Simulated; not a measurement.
Single-point calculation, with input and output: NiSi₂

- system: NiSi₂ (3 atoms in the cell)
- method: DFT PBEsol, scalar-relativistic, plane waves, PAW, spin-polarised

The structure derives from an entry of the Crystallography Open Database. It belongs to a series of runs on one base structure; here: volume 13.058 Å³/atom. Figures and captions count atoms from 1; the log counts them from 0 in places.

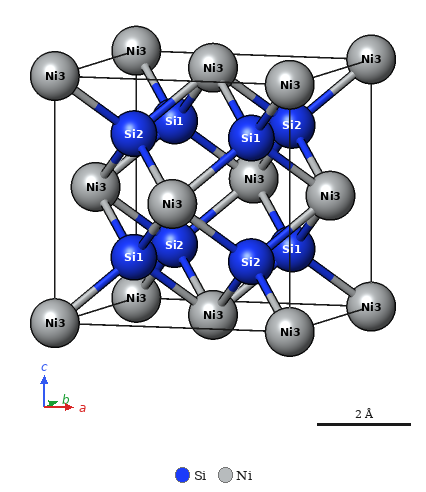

Figure 1. The input geometry (ball-and-stick view of the cell 4 times as large as that of the calculation, set on its symmetry axes, seen slightly off an axis; atoms are numbered from 1 in the order of the input). An atom can appear more than once, as a periodic image. Near neighbours in the periodic cell (some may lie outside the picture): Si has 4 Ni at 2.33 Å; Ni has 8 Si at 2.33 Å.

### The input
```yaml
crystal:
  lattice:
    - [0.0, 2.695599719, 2.695599719]
    - [2.695599719, 0.0, 2.695599719]
    - [2.695599719, 2.695599719, 0.0]
  atoms:
    - { symbol: Si, position: [0.25, 0.25, 0.25] }
    - { symbol: Si, position: [0.75, 0.75, 0.75] }
    - { symbol: Ni, position: [0.0, 0.0, 0.0], spin: 0.05 }
basis:
  ecutwfc: 420
  ecutrho_ratio: 4
kpoints:
  mp_grid: { grid: [10, 10, 10] }
hamiltonian:
  xc: pbesol
scf:
  occupations: { method: gaussian, width: 0.05 }
output:
  forces: true
  stress: true
  eigenvalues: true
  populations: true
magnetization:
  spin_polarized: true
```

Run on 4 threads of Intel Xeon (Granite Rapids), 32 GiB of memory available, shared host.

Launch command:
```bash
dft run input.yaml --threads 4 --pin off --max-ram 7168MiB --backend cpu --events-out ev --progress --plain --runs-dir out
```

### What the program printed
```
Engine: dft, x86_64-unknown-linux-gnu
Pseudopotentials: kind: paw
Pseudopotential: Si, paw, valence charge 4, recommended cutoff 420 eV (normal), Si.paw
Pseudopotential: Ni, paw, valence charge 18, recommended cutoff 420 eV (normal), Ni.paw
Functional definition: PBEsol
  exchange = pbesol_x
  correlation = pbesol_c
Crystal: 3 atoms, lattice volume = 39.174 Å³
Basis set: ecut = 420 eV, 749 PW (Γ), exchange–correlation on 54×54×54 points (8 copies of the dense FFT grid, shifted against one another)
Bands: 18, of which v1, the nominal top of the filled ones, is band 13 counted from 1 (12 counted from 0)
Symmetry: 48 space group operations
Space group: Fm-3m (ITA 225), of the structure as read, at distance tolerance 3.4e-5 Å
Magnetic group: BNS 225.116 (UNI 1618), of the structure as read, at distance tolerance 3.4e-5 Å
k-points: 47 of 1000
Non-local potential: Si, projectors of the file, l = 0: 2, l = 1: 2, l = 2: 2
Non-local potential: Ni, projectors of the file, l = 0: 3, l = 1: 2, l = 2: 3, l = 3: 1
PAW form: soft (Blöchl's): semilocal exchange-correlation on the pseudo side does not see the compensation charge
PAW frozen core: Si, regenerated for the run's functional, and the local potential with it (the file was generated under x = pbe(κ = 0.804, μ = 0.2195149727645171), c = pbe(β = 0.06672455060314922))
PAW frozen core: Ni, regenerated for the run's functional, and the local potential with it (the file was generated under x = pbe(κ = 0.804, μ = 0.2195149727645171), c = pbe(β = 0.06672455060314922))
PAW one-centre angular grid: Si, 110 points (default); XC on 64 Gauss nodes
PAW one-centre angular grid: Ni, 590 points (default); XC on 64 Gauss nodes
Initial density: superposition of atomic densities (chi_scale 0.1, normalization cell)
Starting moments: Σ|m| = 0.05 μB on 1 of 3 sites
Initial wavefunctions: pseudopotential atomic-orbital guess
Functional: x = pbesol(κ = 0.804, μ = 0.12345679012345678), c = pbesol(β = 0.046)
SCF iter   1: F=—  HF=-7048.485893 eV  |F-HF|=—  |Δ(HF+E_count)|=         —  Δρ=4.65e-2 (↑4.65e-2 ↓4.14e-2)  dr2=1.77e0  dr2_m=4.09e-3  M=0.002 μB ∫|m|=0.007 μB  β_m=0.30  ethr=3.10e-3  ⟨swp⟩=5.7  Hψ=8317  notcnv=0
Mixer restart at iter 1: flushing history
preconditioner: auto → none  [insulator: Δε(μ)=0.065 eV  Ē_g=8.830 eV  σ=0.050 eV  W_gap=0.60  n_scr=14 (ndim 8)  ℏωp=25.2 eV  f_vac=0.000  D(μ)=0.59/eV (n_scr^D=0)  ε∞_Penn≈9.1]
SCF iter   2: F=—  HF=-7047.727853 eV  |F-HF|=—  |Δ(HF+E_count)|=   7.58e-1  Δρ=3.77e-2 (↑3.31e-2 ↓3.77e-2)  dr2=1.97e0  dr2_m=2.29e-3  M=0.001 μB ∫|m|=0.004 μB  β_m=0.27  ethr=3.10e-3  ⟨swp⟩=2.1  Hψ=3582  notcnv=0  defer=78
preconditioner: auto → Kerker (q_TF=auto, 2.548 Å⁻¹)  [metal: Δε(μ)=0.004 eV  Ē_g=8.923 eV  σ=0.050 eV  W_gap=0.04  n_scr=14 (ndim 8)  ℏωp=25.2 eV  f_vac=0.000  D(μ)=0.71/eV (n_scr^D=0)]
spin=Collinear: Kerker preconditioning applied to the charge; magnetization (m = ρ↑ − ρ↓) channel mixes plain (no charge-response kernel on spin).
SCF iter   3: F=—  HF=-7048.299493 eV  |F-HF|=—  |Δ(HF+E_count)|=   5.72e-1  Δρ=1.92e-2 (↑1.70e-2 ↓1.92e-2)  dr2=7.45e-1  dr2_m=1.59e-3  M=0.002 μB ∫|m|=0.004 μB  β_m=0.34  ethr=3.10e-3  ⟨swp⟩=2.5  Hψ=2974  notcnv=0  defer=50
SCF iter   4: F=—  HF=-7049.204040 eV  |F-HF|=—  |Δ(HF+E_count)|=   9.05e-1  Δρ=1.06e-2 (↑9.63e-3 ↓1.06e-2)  dr2=2.79e-1  dr2_m=3.27e-4  M=0.001 μB ∫|m|=0.002 μB  β_m=0.56  ethr=2.87e-3  ⟨swp⟩=2.3  Hψ=2810  notcnv=0  defer=76
SCF iter   5: F=—  HF=-7049.208526 eV  |F-HF|=—  |Δ(HF+E_count)|=   4.49e-3  Δρ=1.12e-2 (↑1.08e-2 ↓1.12e-2)  dr2=1.12e-1  dr2_m=1.75e-5  M=-0.000 μB ∫|m|=0.001 μB  β_m=0.78  ethr=1.07e-3  ⟨swp⟩=3.1  Hψ=3544  notcnv=0  defer=78
SCF iter   6: F=—  HF=-7049.304114 eV  |F-HF|=—  |Δ(HF+E_count)|=   9.56e-2  Δρ=8.86e-3 (↑8.75e-3 ↓8.86e-3)  dr2=8.22e-2  dr2_m=1.18e-6  M=-0.000 μB ∫|m|=0.000 μB  β_m=0.89  ethr=4.32e-4  ⟨swp⟩=2.0  Hψ=2815  notcnv=0  defer=76
SCF iter   7: F=—  HF=-7049.316501 eV  |F-HF|=—  |Δ(HF+E_count)|=   1.24e-2  Δρ=6.68e-4 (↑6.65e-4 ↓6.68e-4)  dr2=5.43e-4  dr2_m=1.60e-9  M=0.000 μB ∫|m|=0.000 μB  β_m=0.94  ethr=3.16e-4  ⟨swp⟩=2.0  Hψ=2573  notcnv=0  defer=76
SCF iter   8: F=—  HF=-7049.316680 eV  |F-HF|=—  |Δ(HF+E_count)|=   1.80e-4  Δρ=2.31e-4 (↑2.31e-4 ↓2.28e-4)  dr2=6.10e-5  dr2_m=8.05e-10  M=-0.000 μB ∫|m|=0.000 μB  β_m=0.97  ethr=2.09e-6  ⟨swp⟩=2.5  Hψ=3357  notcnv=0  defer=76
SCF iter   9: F=—  HF=-7049.316691 eV  |F-HF|=—  |Δ(HF+E_count)|=   1.05e-5  Δρ=1.27e-4 (↑1.27e-4 ↓1.26e-4)  dr2=1.92e-5  dr2_m=8.12e-11  M=-0.000 μB ∫|m|=0.000 μB  β_m=0.99  ethr=2.34e-7  ⟨swp⟩=1.2  Hψ=1778  notcnv=0  defer=76
SCF iter  10: F=—  HF=-7049.316690 eV  |F-HF|=—  |Δ(HF+E_count)|=   7.95e-7  Δρ=1.94e-5 (↑1.94e-5 ↓1.89e-5)  dr2=4.24e-7  dr2_m=2.23e-11  M=-0.000 μB ∫|m|=0.000 μB  β_m=0.99  ethr=7.37e-8  ⟨swp⟩=2.3  Hψ=2020  notcnv=0  defer=76
SCF iter  11: F=—  HF=-7049.316690 eV  |F-HF|=—  |Δ(HF+E_count)|=   3.47e-8  Δρ=1.49e-6 (↑1.49e-6 ↓1.35e-6)  dr2=2.26e-9  dr2_m=2.01e-12  M=-0.000 μB ∫|m|=0.000 μB  β_m=1.00  ethr=1.63e-9  ⟨swp⟩=2.4  Hψ=2233  notcnv=0  defer=76
SCF iter  12: F=-7049.316690 eV  HF=-7049.316690 eV  |F-HF|=1.25e-9  |Δ(HF+E_count)|=  2.58e-10  Δρ=1.10e-6 (↑1.10e-6 ↓1.09e-6)  dr2=1.42e-9  dr2_m=7.19e-15  M=-0.000 μB ∫|m|=0.000 μB  ethr=8.70e-12  ⟨swp⟩=5.4  Hψ=6396  notcnv=0
SCF 1 converged in 12 iterations: F = -7049.316690 eV  dr2 = 1.42e-9
  greatest PAW one-centre occupation: 1.001 electrons in one spin orbital (limit 2), on the Ni atom at site 2 (counted from 0), in its partial waves of l = 1
```

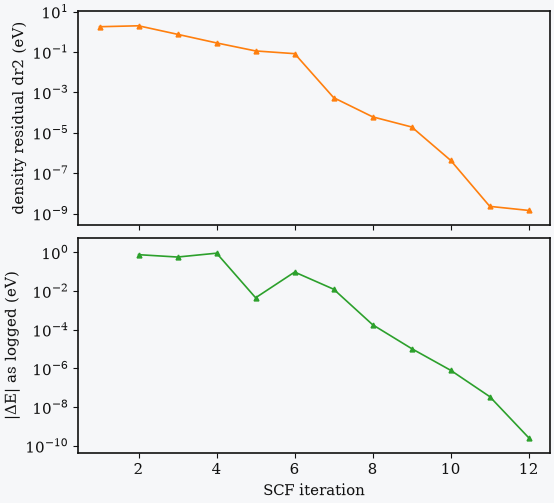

Figure 2. Convergence of the self-consistent field: density residual dr2 and size of the energy change against the SCF iteration. The residual falls almost steadily, with no more than small rises.

```
WARN: the starting moments were not kept: the SCF closed with an absolute magnetisation of 1.1e-7 μB, where they sum to 0.05 μB in size (1 site). That is at most 0.1 of that sum. Measured as dr2_m measures the in/out step, that magnetisation stands 9.5e-15 eV from none, at or under the dr2_threshold of 1.0e-7 eV: it is no larger than a step whose dr2_m would equal this threshold. The system may hold no moment; this SCF shows only that its start led to no more than that. To try another start: raise the starting moments (crystal.atoms[].spin, magnetization.per_species, magnetization.initial_magnetization, or on a non-collinear deck that types none of these the spinor_matrix: blocks that start its atoms; where the total moment is fixed, keep their sum and leave initial_magnetization as it is; typed ones take the place of any that the run laid by itself, positive ones on a crystal's lanthanoids without a Hubbard term where scf.initial_density.shell_occupations: [] is typed) or, if the notice of its spin-set hold's release reads "site moments contracting" or "site moments show no strong build", lengthen the hold (scf.mixing.spin_hold: { on: { confirm: 4 } }). Each may lead to a state that holds a moment. A second SCF, from the converged charge density, with the starting moments and any scf.initial_density.shell_occupations laid on it anew, would have followed, and was not run: the deck does not ask for one (magnetization.retry_lost_moments is false, the default). To let it run, set magnetization.retry_lost_moments: true and run the deck again, where that key's refused combinations let it; where memory then withholds it, that run's warning says so.
SCF converged after 12 iterations
Magnetization: -0.0000 μB (13.0000 up, 13.0000 down)
Absolute magnetization: 0.0000 μB (∫|ρ↑−ρ↓|, with the PAW one-centre terms)
Spin contamination: 0.0000 ħ² per cell (⟨S²⟩ above its minimum at these occupations)
Per-site moments (μB) at R_I (Å): [(-1.43852791554152e-8, 0.9629638569738802), (-1.4385279268742738e-8, 0.9629638569738801), (-4.4601366310235096e-8, 0.9629638569738801)]
Free energy (F): -7049.316690 eV
Harris-Foulkes:  -7049.316690 eV  (|F-HF|=1.25e-9)
Internal energy: -7049.314915 eV  (E = F + TS)
E sigma→0 (E₀):  -7049.315802 eV
Entropy (-TS):   -0.001776 eV (-0.592 meV/atom)
Fermi energy:    13.349339 eV
--- Per-component energies (eV) ---
  E_band       = -342.847734
  E_kinetic    = 371.540135
  E_local      = -4895.091568  (includes V_loc(G=0)·N_el)
  E_nonlocal   = 680.599853
  E_hartree    = 2115.485066
  E_xc         = -198.541346
  E_vxc        = -209.287895  (∫ρ·V_xc dr)
  E_paw        = -2588.779307  (= ΣΔE_a)
  E_vpaw       = -521.575383  (= ΣTr[D̂ρ^β])
  E_aug_tail   = 0.000446  (compensation charges beyond the density's cutoff)
  E_ewald      = -2534.788605
  E_core_change = 0.260410  (= ΣΔE_core)
  E_smearing   = -0.001776  (= −TS)
  E_closure    = 0.000000  (closes the sum)
  Σ components = -7049.316690   (vs F -7049.316690, Δ=0.00e0)
--- Forces (eV/Å), atoms counted from 1 ---
  atom   1  Si    -0.00000000    -0.00000000    -0.00000000
  atom   2  Si    -0.00000000    -0.00000000     0.00000000
  atom   3  Ni    -0.00000000     0.00000000     0.00000000
  max |Σ_I F_I| component: 5.09e-17 eV/Å
--- Stress (GPa, compression-positive) ---
       -0.000352       0.000000       0.000000
       -0.000000      -0.000352       0.000000
        0.000000      -0.000000      -0.000352
  P = ⅓ Tr σ = -0.0004 GPa (-0.004 kbar)
--- Band table (eV; the first three rows and the last of 94) ---
  k-point 0 ↑: bands = ["-91.0426", "-51.5874", "-51.5874", "-51.5874", "-0.6224", "8.0438", "8.0438", "8.0438", "9.7583", "9.7583", "13.1056", "15.0640", "15.0640", "15.0640", "15.5419", "15.5419", "15.5419", "18.0406"]
  k-point 1 ↑: bands = ["-91.0426", "-51.5875", "-51.5875", "-51.5875", "-0.4730", "7.7489", "8.0910", "8.0910", "9.7305", "9.7305", "12.7708", "13.9775", "14.3841", "14.3841", "16.2116", "16.2116", "17.0853", "17.5690"]
  k-point 2 ↑: bands = ["-91.0426", "-51.5878", "-51.5875", "-51.5875", "-0.0285", "6.9328", "8.2142", "8.2142", "9.6819", "9.6819", "11.4175", "13.5729", "13.5729", "14.2091", "16.0942", "16.0942", "17.0840", "18.0764"]
  k-point 46 ↓: bands = ["-91.0426", "-51.5882", "-51.5880", "-51.5878", "4.0366", "4.7371", "5.8990", "6.8418", "9.4246", "9.5985", "9.6583", "10.0984", "10.8188", "14.6532", "16.6297", "17.0044", "19.5874", "21.7835"]
--- Löwdin populations: 3 sites ---
  site symbol       q [e]    m [muB]
     0     Si      4.0708    -0.0000
     1     Si      4.0708    -0.0000
     2     Ni     17.4875    -0.0000
  spilling = 0.014261 (of n_electrons = 26.000000)
```

### Summary

```tsv
quantity	value
outcome	converged
space group (tolerance 0.01 Å)	Fm-3m (225)
electrons treated	26
free energy	−7049.3167 eV
Fermi energy	13.349 eV
gap on the k-point mesh	none (metallic)
net moment of the cell	0.00 μB
integrated absolute moment	0.00 μB
pressure	0.00 GPa
largest force (length of the vector)	under 0.001 eV/Å
wall time	1.9 s (CPU time 5.6 s)
peak memory	0.41 GiB
```

### Remarks

Warnings of the run: some starting moments were not kept.
